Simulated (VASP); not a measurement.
# Density of states of CH₃F

CH₃F, monoclinic, space group P2₁/c (No. 14), a = 3.893 Å, b = 7.387 Å, c = 6.706 Å and β = 112.7°. Calculated in VASP with the r²SCAN functional (9 × 5 × 6 k-points). The cell was relaxed with r²SCAN. Zero is the top of the valence band.

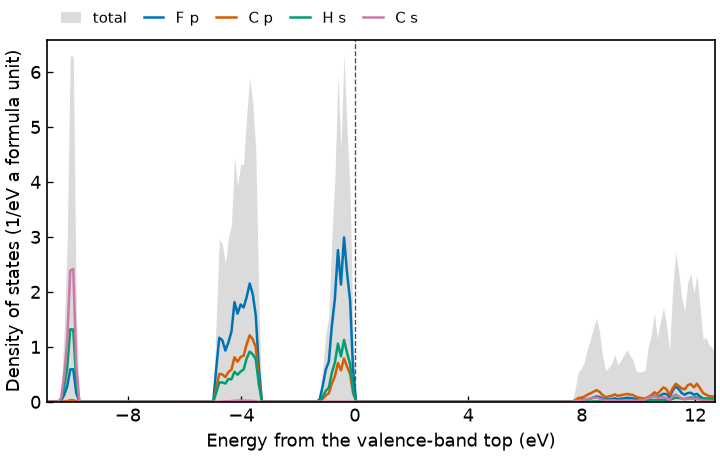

On the mesh of the run the filled and the empty states are 7.70 eV apart. The filled states reach without a break from zero down to about −1.2 eV and hold 4 electrons a formula unit; taken together they are mainly F p (about 45 %). Below them, between −4.9 and −3.3 eV, lie states for 6 electrons: a mix of F p (40 %), C p (20 %) and H s (15 %). Below them, between −10.4 and −9.8 eV, lie states for 2 electrons: a mix of C s (40 %) and H s (20 %). The run's other 2 electrons a formula unit lie deeper. r²SCAN as a rule gives too small a gap, so the measured one is probably larger. Shares are parts of the total, and like the curves by orbital they count only what lies inside spheres round the atoms.

Measured cost: 9 min on 8 MPI ranks of AMD EPYC 7R43 (Zen 3), shared host (VASP, SCF and DOS, r2SCAN, H3CF, 20 atoms, k-mesh 9×5×6, cutoff 520 eV).
